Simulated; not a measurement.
# λ, α²F and ρ(T) of TiCo (Pm-3m), part 3 of 5

The plan: relax TiCo (Pm-3m), check its phonons, and, if the lattice is stable, compute its Eliashberg function and ρ(T).

DFT PBE, scalar-relativistic, plane waves, PAW; PAW set soft_1.

So far. Step 3 (Lattice stability: q 2×2×2, k 6×6×6): Among the solved wavevectors the lowest mode, translations apart, is -187 cm⁻¹, imaginary. Step 4 (Phonons by linear response: q 2×2×2, k 8×8×8): Among the solved wavevectors the lowest mode, translations apart, is 142 cm⁻¹, so these are real on this k mesh. The relaxed cell has a = 2.985 Å (conventional setting).

**5. Electron–phonon run: q 2×2×2, k 8×8×8, scattering 12×12×12**

Phonons, couplings and the Boltzmann equation in one run.

The input, input.yaml:

```yaml
crystal:
  lattice:
    - [2.9853474129, 0.0, 0.0]
    - [0.0, 2.9853474129, 0.0]
    - [0.0, 0.0, 2.9853474129]
  atoms:
    - { symbol: Ti, position: [0.0, 0.0, 0.0] }
    - { symbol: Co, position: [0.5, 0.5, 0.5], spin: 1.09 }
kpoints:
  mp_grid: { grid: [8, 8, 8] }
hamiltonian:
  xc: pbe
  pseudopotentials: { kind: paw, paw: { folder: soft_1 } }
scf:
  occupations: { method: gaussian, width: 0.15 }
output:
  eigenvalues: true
  populations: true
magnetization:
  spin_polarized: true
phonons:
  method: dfpt
  qmesh: [2, 2, 2]
  temperatures: { t_max: 1000, t_step: 50 }
  qpath:
    path:
      - [[0.0, 0.0, 0.0], [0.0, 0.5, 0.0], [0.5, 0.5, 0.0], [0.0, 0.0, 0.0], [0.5, 0.5, 0.5], [0.0, 0.5, 0.0]]
      - [[0.5, 0.5, 0.5], [0.5, 0.5, 0.0]]
    npoints: 10
  electrical_resistivity:
    mesh: [12, 12, 12]
    temperatures: [20.0, 50.0, 77.0, 100.0, 150.0, 200.0, 300.0, 400.0, 600.0, 800.0]
```

Run with:

```console
dft run input.yaml --threads 4 --pin off --max-ram 20480MiB --backend cpu --events-out ev --progress --plain --runs-dir out
```

Numbers of over 12 decimals in the logs are rounded to 6 here.

The log of the run:

```text
[...]
Crystal: 2 atoms, lattice volume = 26.606 Å³
Basis set: ecut = 420 eV, 485 PW (Γ), exchange–correlation on 40×40×40 points (8 copies of the dense FFT grid, shifted against one another)
Bands: 20, of which v1, the nominal top of the filled ones, is band 15 counted from 1 (14 counted from 0)
Symmetry: 48 space group operations
[...]
k-points: 35 of 512
[...]
Starting moments: Σ|m| = 1.09 μB on 1 of 2 sites
[...]
SCF 1 converged in 13 iterations: F = -7626.630215 eV  dr2 = 1.77e-8
[...]
SCF iter  10: F=-7626.630215 eV  HF=-7626.630215 eV  |F-HF|=0.00e0  |Δ(HF+E_count)|=  3.64e-12  Δρ=1.21e-8 (↑1.21e-8 ↓1.15e-8)  dr2=7.92e-14  dr2_m=5.13e-15  M=0.905 μB ∫|m|=1.136 μB  ethr=1.00e-12  ⟨swp⟩=3.7  Hψ=5090  notcnv=0
SCF 2 converged in 10 iterations: F = -7626.630215 eV  dr2 = 7.92e-14
[...]
SCF iter   5: F=-7626.630215 eV  HF=-7626.630215 eV  |F-HF|=9.09e-13  |Δ(HF+E_count)|=  1.82e-12  Δρ=6.73e-8 (↑5.45e-8 ↓6.73e-8)  dr2=3.68e-12  dr2_m=1.13e-14  M=0.905 μB ∫|m|=1.136 μB  ethr=1.00e-12  ⟨swp⟩=1.6  Hψ=1882  notcnv=0
SCF 3 converged in 5 iterations: F = -7626.630215 eV  dr2 = 3.68e-12
[...]
SCF iter  10: F=-7626.630215 eV  HF=-7626.630215 eV  |F-HF|=0.00e0  |Δ(HF+E_count)|=  3.64e-12  Δρ=1.31e-8 (↑1.31e-8 ↓1.19e-8)  dr2=9.80e-14  dr2_m=5.31e-15  M=0.905 μB ∫|m|=1.136 μB  ethr=1.00e-12  ⟨swp⟩=1.4  Hψ=3140  notcnv=0
SCF 4 converged in 10 iterations: F = -7626.630215 eV  dr2 = 9.80e-14
[...]
SCF converged after 10 iterations
Magnetization: 0.9053 μB (14.9527 up, 14.0473 down)
Absolute magnetization: 1.1396 μB (∫|ρ↑−ρ↓|, with the PAW one-centre terms)
[...]
Per-site moments (μB) at R_I (Å): [(-0.037077, 1.066472), (1.014346, 1.066472)]
Free energy (F): -7626.630215 eV
[...]
Internal energy: -7626.609917 eV  (E = F + TS)
E sigma→0 (E₀):  -7626.620066 eV
Entropy (-TS):   -0.020298 eV (-10.149 meV/atom)
Fermi energy:    16.556559 eV
[...]
--- Band table (eV; the first three rows and the last of 70) ---
  k-point 0 ↑: bands = [... 11 lower, 14.6976, 14.6976, 14.6976, 17.0788, 17.0788, 19.2935, 19.2935, 19.2935, ... 1 higher]
  k-point 1 ↑: bands = [... 11 lower, 14.6753, 14.6753, 14.7454, 16.9485, 17.1253, 18.9041, 18.9041, 19.2344, ... 1 higher]
  k-point 2 ↑: bands = [... 11 lower, 14.6286, 14.6286, 14.8662, 16.5936, 17.0931, 18.1397, 18.1397, 19.0860, ... 1 higher]
  k-point 34 ↓: bands = [... 11 lower, 14.4937, 14.4937, 14.4937, 16.7001, 16.7001, 19.7529, 19.7529, 23.7562, ... 1 higher]
[...]
ASR residual: 1.035e-5 → 0.000e0 eV/Å²; symmetrization residual: 9.947e-8 eV/Å²
  ASR residual per site (eV/Å²): 1.04e-5 9.14e-6
  Γ frequencies (cm⁻¹): 0.00 0.00 0.00 225.50 225.50 225.50
--- Phonons (arbitrary-q DFPT): 4 irreducible q on the 2×2×2 mesh ---
[...]
interpolated dispersion: 62 rows × 6 modes
[...]
--- Electrical resistivity: potentials and phonons of a 2×2×2 supercell ---
  scattering by harmonic phonons alone, with no dipole-dipole term; scattering by other electrons, impurities, surfaces and spin disorder is left out, and so is spin–orbit coupling
  the resistivity is that of a variational response, whose dependence on the energy is improved iteratively
  at the Fermi level of each mesh (of a tensor a third of its trace):
           mesh   spin    states/(eV spin)  plasma energy (eV)         λ      λ_tr    ħω_log (meV)
       12×12×12     up              1.4948              4.3007    0.6144    0.6426          21.196
       12×12×12   down              0.2437              2.2524    0.1639    0.1813          23.504
          6×6×6     up              1.8453              4.3823    0.7542    0.7921          21.393
          6×6×6   down              0.2593              2.3173    0.1635    0.1705          23.993
          3×3×3     up              3.5162              3.3455    1.3776    1.3747          22.101
          3×3×3   down              0.2611              1.8565    0.1095    0.1312          21.313
  resistivity on the deck's mesh, µΩ·cm:
     T (K)       trace/3  mesh converged            xx            yy            zz    lowest order   relaxation time
     20.00     2.7603e-3              no     2.7603e-3     2.7603e-3     2.7603e-3       8.0341e-3         4.6210e-3
     50.00     3.5175e-1              no     3.5175e-1     3.5175e-1     3.5175e-1       5.9184e-1         3.6924e-1
     77.00      1.6336e0             yes      1.6336e0      1.6336e0      1.6336e0        2.1889e0          1.5902e0
    100.00      3.2502e0              no      3.2502e0      3.2502e0      3.2502e0        3.9329e0          3.0868e0
    150.00      7.1684e0              no      7.1684e0      7.1684e0      7.1684e0        7.9951e0          6.7104e0
    200.00      1.1004e1              no      1.1004e1      1.1004e1      1.1004e1        1.2069e1          1.0285e1
    300.00      1.8241e1              no      1.8241e1      1.8241e1      1.8241e1        2.0128e1          1.7074e1
    400.00      2.5091e1              no      2.5091e1      2.5091e1      2.5091e1        2.8158e1          2.3533e1
    600.00      3.7886e1              no      3.7886e1      3.7886e1      3.7886e1        4.4361e1          3.5674e1
    800.00      4.9661e1              no      4.9661e1      4.9661e1      4.9661e1        6.0855e1          4.6946e1
  mean free path at 20 K (of a tensor a third of its trace): 79396 nm by what each carries, 30161 by the Fermi surface alone
[...]
Hall coefficient in a weak field at 77 K (a third of the trace): 5.348e-10 m³/C (as a tensor it moves by 27.6 % between the two finest meshes); by each state's relaxation time: 4.366e-10 m³/C; by a constant relaxation time: (none: it, or that of a finer mesh, parts from a neighbouring mesh's by over half of the finer one's)
[...]
the resistivity times a path that all electrons share, by the Fermi surface of the deck's mesh alone (a third of the trace): 8.325e-16 Ω·m²
  not converged in the mesh (λ; λ_tr; the resistivity at 20 K by 42.50 %; the resistivity at 50 K by 3.90 %; the resistivity at 100 K by 3.69 %; the resistivity at 150 K by 7.79 %; the resistivity at 200 K by 9.35 %; the resistivity at 300 K by 9.50 %; the resistivity at 400 K by 8.05 %; the resistivity at 600 K by 6.48 %; the resistivity at 800 K by 6.30 %): between neighbouring meshes, the two finest first, λ moves [...]
  vibrations of 8 cells: unjudged by the run; compare a larger repeat
  the changes of the potential over all sites missed a rigid shift's by 0.00 % (the site terms' by 0.01 %)
--- Löwdin populations: 2 sites ---
  site symbol       q [e]    m [muB]
     0     Ti     11.8649    -0.0567
     1     Co     16.7710     1.0057
  spilling = 0.012553 (of n_electrons = 29.000000)
```

The job ended after 61 s (4 threads of Arm Neoverse V2, shared host; peak memory 0.92 GiB).

Numbers from this step:

```
resistivity at 300 K                            : 18.24 μΩ cm
resistivity times mean free path                : 8.325, 8.325, 8.325 × 10⁻¹⁶ Ω m² (xx, yy, zz)
coupling λ by branch                            : 0.117, 0.115, 0.13, 0.0626, 0.0662, 0.0603 (branches by rank of frequency)
coupling constant λ, spin up                    : 0.6144
coupling constant λ, spin down                  : 0.1639
log mean phonon energy ħω_log, spin up          : 21.2 meV
log mean phonon energy ħω_log, spin down        : 23.5 meV
density of states at the Fermi level, spin up   : 1.495 states/eV a spin and cell
density of states at the Fermi level, spin down : 0.2437 states/eV a spin and cell
transport coupling constant λ_tr, spin up       : 0.6426, 0.6426, 0.6426 (xx, yy, zz)
transport coupling constant λ_tr, spin down     : 0.1813, 0.1813, 0.1813 (xx, yy, zz)
Drude plasma energy, spin up                    : 4.301, 4.301, 4.301 eV (xx, yy, zz)
Drude plasma energy, spin down                  : 2.252, 2.252, 2.252 eV (xx, yy, zz)
```

One curve a spin channel. The Eliashberg function α²F by phonon energy:

```
phonon energy (meV)   α²F up  α²F tr up  α²F down  α²F tr down
                  5  0.00139     8.3e-4    7.3e-4       5.0e-4
                 10   0.0181     0.0157   0.00311      0.00271
                 15   0.0929     0.0917   0.00925       0.0113
                 20     1.10       1.06     0.142        0.166
                 25    0.152      0.196    0.0993        0.119
                 30    0.194      0.221    0.0813       0.0829
                 35    0.203      0.203    0.0491       0.0552
                 40   0.0215     0.0119    6.8e-4      0.00155
```

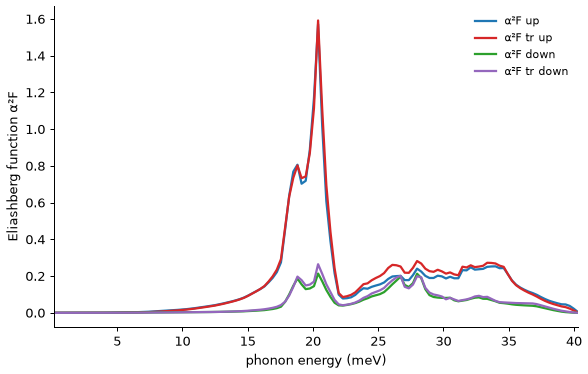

Eliashberg function α²F against phonon energy.

By its own test the run is not converged in the mesh. λ = 0.551 and 18.2 μΩ cm at 300 K. The run's own test puts 10 % between its two finest meshes on the component of the resistivity at 300 K that moves most, so it is not converged. By the run's own test λ of one spin channel moves by 23 % between its two finest scattering meshes.

**6. Resistivity: scattering mesh 20×20×20**

The next rung changes the scattering mesh, which samples the Fermi surface.

input.yaml, as its differences from that of step 5:

```diff
@@ -30,3 +30,3 @@
   electrical_resistivity:
-    mesh: [12, 12, 12]
+    mesh: [20, 20, 20]
     temperatures: [20.0, 50.0, 77.0, 100.0, 150.0, 200.0, 300.0, 400.0, 600.0, 800.0]
```

The log of the run:

```text
[...]
Crystal: 2 atoms, lattice volume = 26.606 Å³
Basis set: ecut = 420 eV, 485 PW (Γ), exchange–correlation on 40×40×40 points (8 copies of the dense FFT grid, shifted against one another)
Bands: 20, of which v1, the nominal top of the filled ones, is band 15 counted from 1 (14 counted from 0)
Symmetry: 48 space group operations
[...]
k-points: 35 of 512
[...]
Starting moments: Σ|m| = 1.09 μB on 1 of 2 sites
[...]
SCF 1 converged in 13 iterations: F = -7626.630215 eV  dr2 = 1.77e-8
[...]
SCF iter  10: F=-7626.630215 eV  HF=-7626.630215 eV  |F-HF|=0.00e0  |Δ(HF+E_count)|=  3.64e-12  Δρ=1.21e-8 (↑1.21e-8 ↓1.15e-8)  dr2=7.92e-14  dr2_m=5.13e-15  M=0.905 μB ∫|m|=1.136 μB  ethr=1.00e-12  ⟨swp⟩=3.7  Hψ=5090  notcnv=0
SCF 2 converged in 10 iterations: F = -7626.630215 eV  dr2 = 7.92e-14
[...]
SCF iter   5: F=-7626.630215 eV  HF=-7626.630215 eV  |F-HF|=9.09e-13  |Δ(HF+E_count)|=  1.82e-12  Δρ=6.73e-8 (↑5.45e-8 ↓6.73e-8)  dr2=3.68e-12  dr2_m=1.13e-14  M=0.905 μB ∫|m|=1.136 μB  ethr=1.00e-12  ⟨swp⟩=1.6  Hψ=1882  notcnv=0
SCF 3 converged in 5 iterations: F = -7626.630215 eV  dr2 = 3.68e-12
[...]
SCF iter  10: F=-7626.630215 eV  HF=-7626.630215 eV  |F-HF|=0.00e0  |Δ(HF+E_count)|=  3.64e-12  Δρ=1.31e-8 (↑1.31e-8 ↓1.19e-8)  dr2=9.80e-14  dr2_m=5.31e-15  M=0.905 μB ∫|m|=1.136 μB  ethr=1.00e-12  ⟨swp⟩=1.4  Hψ=3140  notcnv=0
SCF 4 converged in 10 iterations: F = -7626.630215 eV  dr2 = 9.80e-14
[...]
SCF converged after 10 iterations
Magnetization: 0.9053 μB (14.9527 up, 14.0473 down)
Absolute magnetization: 1.1396 μB (∫|ρ↑−ρ↓|, with the PAW one-centre terms)
[...]
Per-site moments (μB) at R_I (Å): [(-0.037077, 1.066472), (1.014346, 1.066472)]
Free energy (F): -7626.630215 eV
[...]
Internal energy: -7626.609917 eV  (E = F + TS)
E sigma→0 (E₀):  -7626.620066 eV
Entropy (-TS):   -0.020298 eV (-10.149 meV/atom)
Fermi energy:    16.556559 eV
[...]
--- Band table (eV; the first three rows and the last of 70) ---
  k-point 0 ↑: bands = [... 11 lower, 14.6976, 14.6976, 14.6976, 17.0788, 17.0788, 19.2935, 19.2935, 19.2935, ... 1 higher]
  k-point 1 ↑: bands = [... 11 lower, 14.6753, 14.6753, 14.7454, 16.9485, 17.1253, 18.9041, 18.9041, 19.2344, ... 1 higher]
  k-point 2 ↑: bands = [... 11 lower, 14.6286, 14.6286, 14.8662, 16.5936, 17.0931, 18.1397, 18.1397, 19.0860, ... 1 higher]
  k-point 34 ↓: bands = [... 11 lower, 14.4937, 14.4937, 14.4937, 16.7001, 16.7001, 19.7529, 19.7529, 23.7562, ... 1 higher]
[...]
ASR residual: 1.035e-5 → 0.000e0 eV/Å²; symmetrization residual: 9.947e-8 eV/Å²
  ASR residual per site (eV/Å²): 1.04e-5 9.14e-6
  Γ frequencies (cm⁻¹): 0.00 0.00 0.00 225.50 225.50 225.50
--- Phonons (arbitrary-q DFPT): 4 irreducible q on the 2×2×2 mesh ---
[...]
interpolated dispersion: 62 rows × 6 modes
[...]
--- Electrical resistivity: potentials and phonons of a 2×2×2 supercell ---
[...]
at the Fermi level of each mesh (of a tensor a third of its trace):
[...]
20×20×20     up              1.3565              4.3870    0.5577    0.5868          21.246
       20×20×20   down              0.2414              2.2624    0.1656    0.1811          23.376
       10×10×10     up              1.2147              4.0806    0.4898    0.5044          21.132
       10×10×10   down              0.2339              2.1977    0.1537    0.1687          23.504
          5×5×5     up              1.2248              4.2675    0.4472    0.4635          21.825
          5×5×5   down              0.3323              2.1836    0.1952    0.2018          23.372
  resistivity on the deck's mesh, µΩ·cm:
[...]
20.00     2.8606e-3              no     2.8606e-3     2.8606e-3     2.8606e-3       7.0644e-3         5.7343e-3
     50.00     3.3394e-1              no     3.3394e-1     3.3394e-1     3.3394e-1       5.6165e-1         3.4841e-1
     77.00      1.5511e0             yes      1.5511e0      1.5511e0      1.5511e0        2.0697e0          1.5037e0
    100.00      3.0790e0             yes      3.0790e0      3.0790e0      3.0790e0        3.7050e0          2.9196e0
    150.00      6.7595e0             yes      6.7595e0      6.7595e0      6.7595e0        7.4696e0          6.3285e0
    200.00      1.0339e1             yes      1.0339e1      1.0339e1      1.0339e1        1.1198e1          9.6689e0
    300.00      1.7100e1              no      1.7100e1      1.7100e1      1.7100e1        1.8571e1          1.6026e1
    400.00      2.3563e1              no      2.3563e1      2.3563e1      2.3563e1        2.6029e1          2.2143e1
    600.00      3.5811e1              no      3.5811e1      3.5811e1      3.5811e1        4.1367e1          3.3819e1
    800.00      4.7103e1              no      4.7103e1      4.7103e1      4.7103e1        5.7187e1          4.4662e1
[...]
vibrations of 8 cells: unjudged by the run; compare a larger repeat
[...]
--- Löwdin populations: 2 sites ---
  site symbol       q [e]    m [muB]
     0     Ti     11.8649    -0.0567
     1     Co     16.7710     1.0057
  spilling = 0.012553 (of n_electrons = 29.000000)
```

Wall time 2.5 min (4 threads); peak memory 3.5 GiB; 9.4 min of CPU time.

Numbers from this step:

| Property | Result |
| --- | --- |
| resistivity at 300 K | 17.1 μΩ cm |
| resistivity times mean free path | 8.401, 8.401, 8.401 × 10⁻¹⁶ Ω m² (xx, yy, zz) |
| coupling λ by branch | 0.104, 0.105, 0.113, 0.0595, 0.0619, 0.0552 (branches by rank of frequency) |
| coupling constant λ, spin up | 0.5577 |
| coupling constant λ, spin down | 0.1656 |
| log mean phonon energy ħω_log, spin up | 21.25 meV |
| log mean phonon energy ħω_log, spin down | 23.38 meV |
| density of states at the Fermi level, spin up | 1.357 states/eV a spin and cell |
| density of states at the Fermi level, spin down | 0.2414 states/eV a spin and cell |
| transport coupling constant λ_tr, spin up | 0.5868, 0.5868, 0.5868 (xx, yy, zz) |
| transport coupling constant λ_tr, spin down | 0.1811, 0.1811, 0.1811 (xx, yy, zz) |
| Drude plasma energy, spin up | 4.387, 4.387, 4.387 eV (xx, yy, zz) |
| Drude plasma energy, spin down | 2.262, 2.262, 2.262 eV (xx, yy, zz) |

Resistivity, by row:

```
T (K)  ρ_xx (μΩ cm)      ρ_yy      ρ_zz  ρ by Ziman's lowest order, mean  ρ by relaxation times, mean  within 2 % of the coarser mesh
   20      0.002861  0.002861  0.002861                         0.007064                     0.005734                              no
   50        0.3339    0.3339    0.3339                           0.5616                       0.3484                              no
   77         1.551     1.551     1.551                             2.07                        1.504                             yes
  100         3.079     3.079     3.079                            3.705                         2.92                             yes
  150         6.759     6.759     6.759                             7.47                        6.328                             yes
  200         10.34     10.34     10.34                             11.2                        9.669                             yes
  300          17.1      17.1      17.1                            18.57                        16.03                              no
  400         23.56     23.56     23.56                            26.03                        22.14                              no
  600         35.81     35.81     35.81                            41.37                        33.82                              no
  800          47.1      47.1      47.1                            57.19                        44.66                              no
```

By its own test the run is not converged in the mesh. λ = 0.498 and 17.1 μΩ cm at 300 K, against 0.551 and 18.2 in the run with q 2×2×2, k 8×8×8, scattering 12×12×12 (-9.6 % and -6.2 %). By the run's own test λ of one spin channel moves by 12 % between its two finest scattering meshes.

(Part 3 of 5 ends here.)

[Logs are printed without paths, hosts, clocks, repeated set-up lines and the standing remarks that a program may print on its own settings, such as how far it seeks lower states.]

[Hosts, paths, dates, database ids (printed as entryN), source tags and the programs' standing remarks are cut or masked in the printed files.]
